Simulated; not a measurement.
# ε₂ of KTaO₃: PBE, r²SCAN and LDA compared

KTaO₃, cubic, space group Pm3̄m (No. 221); a = 3.988 Å. The same cell was run with PBE, r²SCAN and LDA on 8 × 8 × 8 k-points with the bands interpolated in between, for independent particles. The plot shows ε₂.

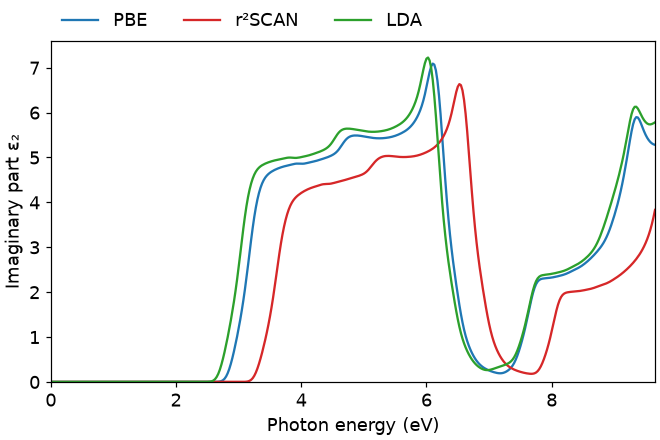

```
functional  smallest vertical gap (eV)    ε∞  one peak of ε₂ (eV)
       PBE                        2.83  5.46                  6.1
    r²SCAN                        3.27  4.90                  6.5
       LDA                        2.69  5.69                  6.0
```

r²SCAN opens the widest vertical gap, 3.27 eV, 0.58 eV more than LDA, and has the lowest ε∞. The attraction between electron and hole is left out; it would move strength to lower energies. Local fields are left out. With PBE the smallest gap of all, 2.22 eV, is indirect; the weak absorption that sets in there needs phonons and is missing here. All of these functionals as a rule give too small a gap. Spin–orbit coupling, sizeable for Ta, isn't included.

Unless a measurement is named, the values are calculated.

Wall times of the underlying runs (SCF, optical response and bands, KTaO3, 5 atoms, k-mesh 6×6×6, dense mesh 8×8×8), all on 4 threads of AMD EPYC 9R45 (Zen 5), shared host:

| level | cutoff | wall time |
| --- | --- | --- |
| LDA | 420 eV | 5.8 s |
| r2SCAN | 500 eV | 8.1 s |
| PBE | 420 eV | 5.8 s |
